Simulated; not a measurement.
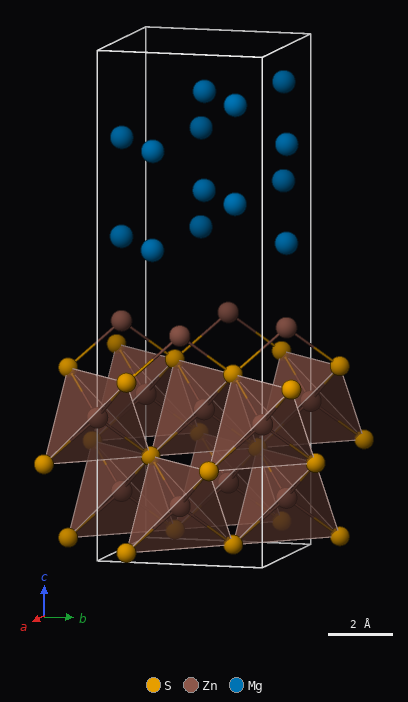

*The structure as given in the input (polyhedral view of the cell of the calculation, seen slightly off an axis; polyhedra are completed across the faces of the cell).*

# Mg4Zn3S3: geometry relaxation (part 1 of 3)

Mg4Zn3S3 (interface cell, 20 atoms in the cell), computed with DFT PBE, scalar-relativistic, plane waves, PAW, no spin polarisation.

The structure derives from a Materials Project entry. It belongs to a series of runs on one base structure; here: film shifted by (0.5, 0.5) in the plane.

## Input
```yaml
crystal:
  lattice:
    - [5.4423086028, 0.0, 0.0]
    - [0.0, 5.4423086028, 0.0]
    - [0.0, 0.0, 16.3267278555]
  atoms:
    - { symbol: S, position: [0.25, 0.25, 0.03062463] }
    - { symbol: S, position: [-0.25, 0.75, 0.03062463] }
    - { symbol: Zn, position: [-0.5, 0.0, 0.1139589737] }
    - { symbol: Zn, position: [0.0, 0.5, 0.1139589737] }
    - { symbol: S, position: [-0.25, 0.25, 0.1972933174] }
    - { symbol: S, position: [-0.75, 0.75, 0.1972933174] }
    - { symbol: Zn, position: [-1.0, 0.0, 0.2806276611] }
    - { symbol: Zn, position: [-0.5, 0.5, 0.2806276611] }
    - { symbol: S, position: [-0.75, 0.25, 0.3639620048] }
    - { symbol: S, position: [-1.25, 0.75, 0.3639620048] }
    - { symbol: Zn, position: [-1.5, 0.0, 0.4472963486] }
    - { symbol: Zn, position: [-1.0, 0.5, 0.4472963486] }
    - { symbol: Mg, position: [-0.5, 1.0, 0.6126693507] }
    - { symbol: Mg, position: [0.0, 1.3343857973, 0.6129337952] }
    - { symbol: Mg, position: [-0.5, 0.5009609303, 0.7096376395] }
    - { symbol: Mg, position: [0.0, 0.8353467276, 0.709902084] }
    - { symbol: Mg, position: [-0.5, 0.0019218607, 0.8066059284] }
    - { symbol: Mg, position: [0.0, 0.3363076579, 0.8068703729] }
    - { symbol: Mg, position: [-0.5, -0.497117209, 0.9035742172] }
    - { symbol: Mg, position: [0.0, -0.1627314117, 0.9038386617] }
basis:
  ecutwfc: 420
kpoints:
  mp_grid: { grid: [7, 7, 2] }
hamiltonian:
  xc: pbe
scf:
  occupations: { method: gaussian, width: 0.1 }
output:
  forces: true
  stress: true
  eigenvalues: true
  populations: true
  write_density: true
  write_potential: true
  elf: true
  volumetric_format: npy
relax:
  adjacent_minimum: "off"
  f_tol: 0.02
  max_steps: 70
  cell: { fix: [a, b, gamma, alpha, beta], stress_tol: 0.15 }
```

Machine: 4 threads of Arm Neoverse V1, 24 GiB of memory available, shared host.

Launched with:
```bash
dft run input.yaml --threads 4 --pin off --max-ram 8192MiB --backend cpu --events-out ev --progress --plain --runs-dir out
```

## Log
```
Engine: dft, aarch64-unknown-linux-gnu
Pseudopotentials: kind: paw
Pseudopotential: S, paw, valence charge 6, recommended cutoff 420 eV (normal), S.paw
Pseudopotential: Zn, paw, valence charge 12, recommended cutoff 420 eV (normal), Zn.paw
Pseudopotential: Mg, paw, valence charge 10, recommended cutoff 420 eV (normal), Mg.paw
Functional definition: PBE
  parameter kappa = 0.804
  parameter beta = 0.06672455060314922
  exchange = pbe_x(kappa = kappa, mu = beta*pi^2/3)
  correlation = pbe_c(beta = beta)
Crystal: 20 atoms, lattice volume = 483.577 Å³
Basis set: ecut = 420 eV, 9387 PW (Γ), exchange–correlation on 80×80×240 points (8 copies of the dense FFT grid, shifted against one another)
Bands: 114, of which v1, the nominal top of the filled ones, is band 94 counted from 1 (93 counted from 0)
Symmetry: 1 space group operations
Space group: P1 (ITA 1), of the structure as read, at distance tolerance 7.8e-5 Å
k-points: 50 of 98 (time reversal used)
Non-local potential: S, projectors of the file, l = 0: 2, l = 1: 2, l = 2: 2
Non-local potential: Zn, projectors of the file, l = 0: 2, l = 1: 2, l = 2: 3, l = 3: 1
Non-local potential: Mg, projectors of the file, l = 0: 3, l = 1: 2, l = 2: 1
PAW form: soft (Blöchl's): semilocal exchange-correlation on the pseudo side does not see the compensation charge
PAW one-centre angular grid: S, 110 points (default); XC on 64 Gauss nodes
PAW one-centre angular grid: Zn, 590 points (default); XC on 64 Gauss nodes
PAW one-centre angular grid: Mg, 110 points (default); XC on 64 Gauss nodes
Initial density: superposition of atomic densities (neutral atoms: chi_scale 0, normalization atom), corrected by the library's trained network
Initial wavefunctions: pseudopotential atomic-orbital guess
Functional: x = pbe(κ = 0.804, μ = 0.2195149727645171), c = pbe(β = 0.06672455060314922)
SCF iter   1: F=—  HF=-40723.644623 eV  |F-HF|=—  |Δ(HF+E_count)|=         —  Δρ=2.00e-3  dr2=2.07e-1  ethr=1.77e-3  ⟨swp⟩=7.2  Hψ=24916  notcnv=0  defer=143
preconditioner: auto → LDOS  [metal: Δε(μ)=0.008 eV  Ē_g=8.791 eV  σ=0.100 eV  W_gap=0.04  n_scr=96 (ndim 8)  ℏωp=18.8 eV  f_vac=0.030  D(μ)=4.23/eV (n_scr^D=18)  β→1.0]
SCF iter   2: F=—  HF=-40723.639389 eV  |F-HF|=—  |Δ(HF+E_count)|=   5.23e-3  Δρ=1.85e-3  dr2=9.73e-2  ethr=1.10e-4  ⟨swp⟩=2.0  Hψ=7733  notcnv=0  defer=495
SCF iter   3: F=—  HF=-40723.624734 eV  |F-HF|=—  |Δ(HF+E_count)|=   1.47e-2  Δρ=8.57e-4  dr2=1.06e-2  ethr=5.17e-5  ⟨swp⟩=2.0  Hψ=8052  notcnv=0  defer=495
SCF iter   4: F=—  HF=-40723.622545 eV  |F-HF|=—  |Δ(HF+E_count)|=   2.19e-3  Δρ=2.39e-4  dr2=4.29e-4  ethr=5.63e-6  ⟨swp⟩=2.0  Hψ=8990  notcnv=0  defer=236
SCF iter   5: F=—  HF=-40723.622531 eV  |F-HF|=—  |Δ(HF+E_count)|=   1.42e-5  Δρ=1.46e-4  dr2=9.80e-5  ethr=2.28e-7  ⟨swp⟩=2.0  Hψ=8244  notcnv=0  defer=183
SCF iter   6: F=—  HF=-40723.622674 eV  |F-HF|=—  |Δ(HF+E_count)|=   1.43e-4  Δρ=3.61e-5  dr2=8.51e-6  ethr=5.21e-8  ⟨swp⟩=2.0  Hψ=7828  notcnv=0  defer=183
SCF iter   7: F=—  HF=-40723.622675 eV  |F-HF|=—  |Δ(HF+E_count)|=   1.66e-6  Δρ=1.31e-5  dr2=1.30e-6  ethr=4.53e-9  ⟨swp⟩=2.0  Hψ=7948  notcnv=0  defer=183
SCF iter   8: F=—  HF=-40723.622676 eV  |F-HF|=—  |Δ(HF+E_count)|=   4.57e-7  Δρ=4.58e-6  dr2=1.03e-7  ethr=6.93e-10  ⟨swp⟩=2.0  Hψ=6472  notcnv=0  defer=183
SCF iter   9: F=-40723.622676 eV  HF=-40723.622676 eV  |F-HF|=1.00e-8  |Δ(HF+E_count)|=   4.42e-8  Δρ=1.99e-6  dr2=1.65e-8  ethr=5.32e-11  ⟨swp⟩=16.1  Hψ=43275  notcnv=0
SCF 1 converged in 9 iterations: F = -40723.622676 eV  dr2 = 1.65e-8
  greatest PAW one-centre occupation: 1.000 electrons in one spin orbital (limit 2), on the Mg atom at site 12 (counted from 0), in its partial waves of l = 0
relax step   1: F+E_penalty+E_count = -40723.62267575 eV  Δ(F+E_penalty+E_count) = +0.000e0 eV  max|allowed force component| = 1.580e0 eV/Å  Δτ_max = 0.0000 Å  P = -1.318 GPa  Ω = 483.577 Å³  fix = [a, b, alpha, beta, gamma]  reactions: a -1.218, b -0.465 GPa; alpha +0.007, beta -0.007, gamma -0.086 GPa/rad  (9 SCF iters, dr2 threshold 1.00e-7 eV, accepted)
Crystal: 20 atoms, lattice volume = 476.378 Å³
Basis set: ecut = 420 eV, 9297 PW (Γ), exchange–correlation on 80×80×240 points (8 copies of the dense FFT grid, shifted against one another)
Initial density: handed on by an earlier stage of this run
Initial wavefunctions: those handed on with the density
iter 1 solved again at ethr=2.61e-4 eV; its pass at ethr=3.10e-3 eV (dr2=4.91e-1 eV) is discarded
SCF iter   1: F=—  HF=-40724.420256 eV  |F-HF|=—  |Δ(HF+E_count)|=         —  Δρ=5.37e-3  dr2=4.85e-1  ethr=2.61e-4  ⟨swp⟩=3.1  Hψ=29084  notcnv=0
preconditioner: auto → LDOS  [metal: Δε(μ)=0.051 eV  Ē_g=8.837 eV  σ=0.100 eV  W_gap=0.28  n_scr=94 (ndim 8)  ℏωp=18.9 eV  f_vac=0.027  D(μ)=3.80/eV (n_scr^D=10)  β→1.0]
SCF iter   2: F=—  HF=-40724.418703 eV  |F-HF|=—  |Δ(HF+E_count)|=   1.55e-3  Δρ=2.98e-3  dr2=3.93e-1  ethr=2.58e-4  ⟨swp⟩=4.5  Hψ=12634  notcnv=0  defer=37
SCF iter   3: F=—  HF=-40724.369166 eV  |F-HF|=—  |Δ(HF+E_count)|=   4.95e-2  Δρ=9.89e-4  dr2=1.88e-2  ethr=2.09e-4  ⟨swp⟩=2.0  Hψ=7127  notcnv=0  defer=428
SCF iter   4: F=—  HF=-40724.366033 eV  |F-HF|=—  |Δ(HF+E_count)|=   3.13e-3  Δρ=3.93e-4  dr2=1.19e-3  ethr=9.98e-6  ⟨swp⟩=2.0  Hψ=8062  notcnv=0  defer=446
SCF iter   5: F=—  HF=-40724.365899 eV  |F-HF|=—  |Δ(HF+E_count)|=   1.34e-4  Δρ=1.76e-4  dr2=1.30e-4  ethr=6.31e-7  ⟨swp⟩=2.0  Hψ=8108  notcnv=0  defer=434
SCF iter   6: F=—  HF=-40724.365892 eV  |F-HF|=—  |Δ(HF+E_count)|=   7.46e-6  Δρ=6.38e-5  dr2=2.45e-5  ethr=6.91e-8  ⟨swp⟩=2.0  Hψ=7913  notcnv=0  defer=424
SCF iter   7: F=—  HF=-40724.365892 eV  |F-HF|=—  |Δ(HF+E_count)|=   2.15e-7  Δρ=1.99e-5  dr2=2.64e-6  ethr=1.30e-8  ⟨swp⟩=2.0  Hψ=7905  notcnv=0  defer=422
SCF iter   8: F=-40724.365892 eV  HF=-40724.365893 eV  |F-HF|=9.06e-8  |Δ(HF+E_count)|=   7.89e-7  Δρ=8.33e-6  dr2=5.12e-7  ethr=1.06e-9  ⟨swp⟩=16.9  Hψ=55023  notcnv=0
SCF 2 converged in 8 iterations: F = -40724.365892 eV  dr2 = 5.12e-7
[... from here on the iterations of each SCF are left out, up to the last one ...]
relax step   2: F+E_penalty+E_count = -40724.36589243 eV  Δ(F+E_penalty+E_count) = -7.432e-1 eV  max|allowed force component| = 8.155e-1 eV/Å  Δτ_max = 0.1949 Å  P = -0.923 GPa  Ω = 476.378 Å³  energy of the carried Pulay correction = +1.340e-3 eV  fix = [a, b, alpha, beta, gamma]  reactions: a -1.224, b -0.550 GPa; alpha +0.340, beta +0.215, gamma +0.245 GPa/rad  (8 SCF iters, dr2 threshold 2.00e-6 eV, accepted)
Crystal: 20 atoms, lattice volume = 471.793 Å³
Basis set: ecut = 420 eV, 9185 PW (Γ), exchange–correlation on 80×80×240 points (8 copies of the dense FFT grid, shifted against one another)
preconditioner: auto → LDOS  [metal: Δε(μ)=0.047 eV  Ē_g=8.955 eV  σ=0.100 eV  W_gap=0.26  n_scr=94 (ndim 8)  ℏωp=19.0 eV  f_vac=0.028  D(μ)=3.80/eV (n_scr^D=10)  β→1.0]
SCF 3 converged in 7 iterations: F = -40724.684160 eV  dr2 = 1.90e-6
relax step   3: F+E_penalty+E_count = -40724.68416016 eV  Δ(F+E_penalty+E_count) = -3.183e-1 eV  max|allowed force component| = 3.605e-1 eV/Å  Δτ_max = 0.1950 Å  P = -0.509 GPa  Ω = 471.793 Å³  energy of the carried Pulay correction = +2.203e-3 eV  fix = [a, b, alpha, beta, gamma]  reactions: a -1.142, b -0.401 GPa; alpha +0.677, beta +0.306, gamma +0.230 GPa/rad  (7 SCF iters, dr2 threshold 2.00e-6 eV, accepted)
Crystal: 20 atoms, lattice volume = 472.058 Å³
Basis set: ecut = 420 eV, 9193 PW (Γ), exchange–correlation on 80×80×240 points (8 copies of the dense FFT grid, shifted against one another)
preconditioner: auto → LDOS  [metal: Δε(μ)=0.015 eV  Ē_g=9.004 eV  σ=0.100 eV  W_gap=0.08  n_scr=94 (ndim 8)  ℏωp=19.0 eV  f_vac=0.031  D(μ)=3.84/eV (n_scr^D=10)  β→1.0]
SCF 4 converged in 8 iterations: F = -40724.791585 eV  dr2 = 3.93e-7
relax step   4: F+E_penalty+E_count = -40724.79158510 eV  Δ(F+E_penalty+E_count) = -1.074e-1 eV  max|allowed force component| = 1.946e-1 eV/Å  Δτ_max = 0.2000 Å  P = -0.415 GPa  Ω = 472.058 Å³  energy of the carried Pulay correction = +2.153e-3 eV  fix = [a, b, alpha, beta, gamma]  reactions: a -0.986, b -0.341 GPa; alpha +0.557, beta +0.196, gamma +0.081 GPa/rad  (8 SCF iters, dr2 threshold 2.00e-6 eV, accepted)
Crystal: 20 atoms, lattice volume = 473.154 Å³
Basis set: ecut = 420 eV, 9233 PW (Γ), exchange–correlation on 80×80×240 points (8 copies of the dense FFT grid, shifted against one another)
preconditioner: auto → LDOS  [metal: Δε(μ)=0.001 eV  Ē_g=9.001 eV  σ=0.100 eV  W_gap=0.01  n_scr=94 (ndim 8)  ℏωp=19.0 eV  f_vac=0.033  D(μ)=4.08/eV (n_scr^D=18)  β→1.0]
SCF 5 converged in 6 iterations: F = -40724.818541 eV  dr2 = 1.47e-6
relax step   5: F+E_penalty+E_count = -40724.81854110 eV  Δ(F+E_penalty+E_count) = -2.696e-2 eV  max|allowed force component| = 8.542e-2 eV/Å  Δτ_max = 0.0743 Å  P = -0.461 GPa  Ω = 473.154 Å³  energy of the carried Pulay correction = +1.946e-3 eV  fix = [a, b, alpha, beta, gamma]  reactions: a -1.036, b -0.349 GPa; alpha +0.470, beta +0.175, gamma +0.024 GPa/rad  (6 SCF iters, dr2 threshold 2.00e-6 eV, accepted)
Crystal: 20 atoms, lattice volume = 473.623 Å³
Basis set: ecut = 420 eV, 9249 PW (Γ), exchange–correlation on 80×80×240 points (8 copies of the dense FFT grid, shifted against one another)
preconditioner: auto → LDOS  [metal: Δε(μ)=0.014 eV  Ē_g=8.988 eV  σ=0.100 eV  W_gap=0.08  n_scr=94 (ndim 8)  ℏωp=19.0 eV  f_vac=0.034  D(μ)=3.99/eV (n_scr^D=18)  β→1.0]
SCF 6 converged in 7 iterations: F = -40724.830916 eV  dr2 = 3.27e-7
  Residual-converged pass: ⟨swp⟩=1.0  Hψ=5900  notcnv=0  max |occ|·‖R‖ = 7.1e-9 eV (tolerance 1.0e-8 eV)  dr2=3.27e-7  dr2_onsite=1.20e-7  max |Δocc| = 3.8e-11
relax step   6: F+E_penalty+E_count = -40724.83091617 eV  Δ(F+E_penalty+E_count) = -1.238e-2 eV  max|allowed force component| = 2.565e-2 eV/Å  Δτ_max = 0.0734 Å  P = -0.453 GPa  Ω = 473.623 Å³  energy of the carried Pulay correction = +1.858e-3 eV  fix = [a, b, alpha, beta, gamma]  reactions: a -1.027, b -0.321 GPa; alpha +0.329, beta +0.151, gamma -0.020 GPa/rad  (7 SCF iters, dr2 threshold 4.56e-7 eV, accepted)
Crystal: 20 atoms, lattice volume = 473.767 Å³
Basis set: ecut = 420 eV, 9257 PW (Γ), exchange–correlation on 80×80×240 points (8 copies of the dense FFT grid, shifted against one another)
preconditioner: auto → LDOS  [metal: Δε(μ)=0.004 eV  Ē_g=8.988 eV  σ=0.100 eV  W_gap=0.02  n_scr=94 (ndim 8)  ℏωp=19.0 eV  f_vac=0.034  D(μ)=4.23/eV (n_scr^D=18)  β→1.0]
SCF 7 converged in 8 iterations: F = -40724.833182 eV  dr2 = 1.55e-8
relax step   7: F+E_penalty+E_count = -40724.83318194 eV  Δ(F+E_penalty+E_count) = -2.266e-3 eV  max|allowed force component| = 2.067e-2 eV/Å  Δτ_max = 0.0661 Å  P = -0.451 GPa  Ω = 473.767 Å³  energy of the carried Pulay correction = +1.831e-3 eV  fix = [a, b, alpha, beta, gamma]  reactions: a -0.999, b -0.357 GPa; alpha +0.239, beta +0.185, gamma -0.011 GPa/rad  (8 SCF iters, dr2 threshold 4.11e-8 eV, accepted)
Crystal: 20 atoms, lattice volume = 473.894 Å³
preconditioner: auto → LDOS  [metal: Δε(μ)=0.012 eV  Ē_g=8.981 eV  σ=0.100 eV  W_gap=0.07  n_scr=94 (ndim 8)  ℏωp=19.0 eV  f_vac=0.035  D(μ)=4.05/eV (n_scr^D=18)  β→1.0]
SCF 8 converged in 8 iterations: F = -40724.833846 eV  dr2 = 7.27e-9
  greatest PAW one-centre occupation: 1.000 electrons in one spin orbital (limit 2), on the Mg atom at site 17 (counted from 0), in its partial waves of l = 0
relax step   8: F+E_penalty+E_count = -40724.83384627 eV  Δ(F+E_penalty+E_count) = -6.643e-4 eV  max|allowed force component| = 1.625e-2 eV/Å  Δτ_max = 0.0331 Å  P = -0.466 GPa  Ω = 473.894 Å³  energy of the carried Pulay correction = +1.807e-3 eV  fix = [a, b, alpha, beta, gamma]  reactions: a -1.010, b -0.365 GPa; alpha +0.179, beta +0.174, gamma -0.013 GPa/rad  (8 SCF iters, dr2 threshold 2.67e-8 eV, accepted)
Basis set: ecut = 420 eV, 9257 PW (Γ), exchange–correlation on 80×80×216 points (8 copies of the dense FFT grid, shifted against one another)
Initial wavefunctions: pseudopotential atomic-orbital guess (no wavefunctions were taken with the density)
iter 1 solved again at ethr=2.09e-7 eV; its pass at ethr=3.10e-3 eV (dr2=3.93e-4 eV) is discarded
SCF iter   1: F=—  HF=-40724.832000 eV  |F-HF|=—  |Δ(HF+E_count)|=         —  Δρ=2.45e-5  dr2=7.03e-7  ethr=2.09e-7  ⟨swp⟩=3.1  Hψ=39291  notcnv=0
preconditioner: auto → LDOS  [metal: Δε(μ)=0.013 eV  Ē_g=8.981 eV  σ=0.100 eV  W_gap=0.07  n_scr=94 (ndim 8)  ℏωp=19.0 eV  f_vac=0.035  D(μ)=4.09/eV (n_scr^D=18)  β→1.0]
SCF iter   2: F=—  HF=-40724.832088 eV  |F-HF|=—  |Δ(HF+E_count)|=   8.85e-5  Δρ=4.33e-5  dr2=4.95e-6  ethr=3.74e-10  ⟨swp⟩=3.0  Hψ=11930  notcnv=0
SCF iter   3: F=—  HF=-40724.832088 eV  |F-HF|=—  |Δ(HF+E_count)|=   6.89e-7  Δρ=4.04e-5  dr2=5.07e-6  ethr=3.74e-10  ⟨swp⟩=3.0  Hψ=10326  notcnv=0
SCF iter   4: F=—  HF=-40724.832086 eV  |F-HF|=—  |Δ(HF+E_count)|=   2.04e-6  Δρ=1.72e-5  dr2=8.29e-7  ethr=3.74e-10  ⟨swp⟩=2.0  Hψ=8490  notcnv=0
SCF iter   5: F=—  HF=-40724.832085 eV  |F-HF|=—  |Δ(HF+E_count)|=   4.12e-7  Δρ=3.65e-6  dr2=3.97e-8  ethr=3.74e-10  ⟨swp⟩=2.0  Hψ=8218  notcnv=0
SCF iter   6: F=-40724.832085 eV  HF=-40724.832085 eV  |F-HF|=1.04e-9  |Δ(HF+E_count)|=   1.96e-8  Δρ=4.49e-7  dr2=6.69e-10  ethr=1.00e-12  ⟨swp⟩=9.2  Hψ=37544  notcnv=0
SCF 9 converged in 6 iterations: F = -40724.832085 eV  dr2 = 6.69e-10
relax step   9: F+E_penalty+E_count = -40724.83208510 eV  Δ(F+E_penalty+E_count) = +1.761e-3 eV  max|allowed force component| = 1.632e-2 eV/Å  Δτ_max = 0.0000 Å  P = -0.467 GPa  Ω = 473.894 Å³  fix = [a, b, alpha, beta, gamma]  reactions: a -1.010, b -0.366 GPa; alpha +0.179, beta +0.174, gamma -0.012 GPa/rad  stress off target by 2.50e-2 GPa on what of the cell is left free  SCF on the basis re-selected at this cell (its energy is not comparable with the rows above)  (6 SCF iters)
```

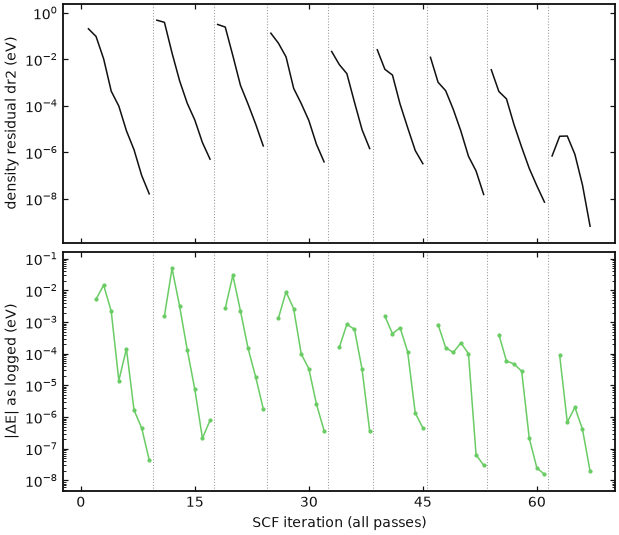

*Convergence of the self-consistent field: density residual dr2 and size of the energy change against the SCF iteration. The dotted lines part the SCF passes of the relaxation: geometry steps, rejected trials and re-solves on a re-selected basis.*

The 9 passes take 6 to 9 iterations each, 67 in all.

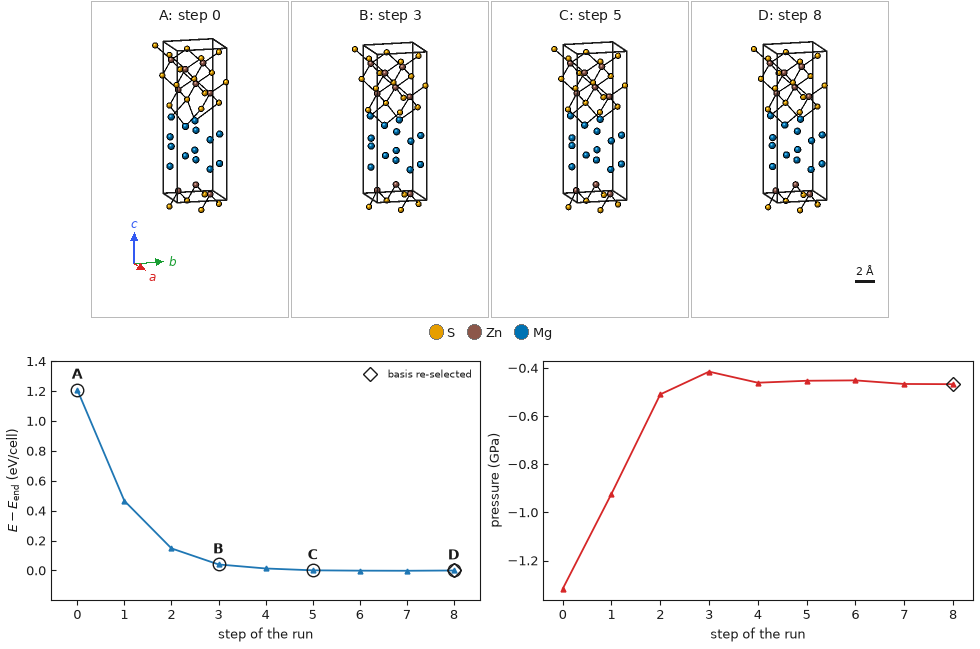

*Frames of the relaxation (ball-and-stick view of the cell of the calculation (origin shifted), with bonded neighbours outside it, seen slightly off an axis) above the curves, on which the letters mark them (the first geometry is step 0 here and step 1 in the log).*
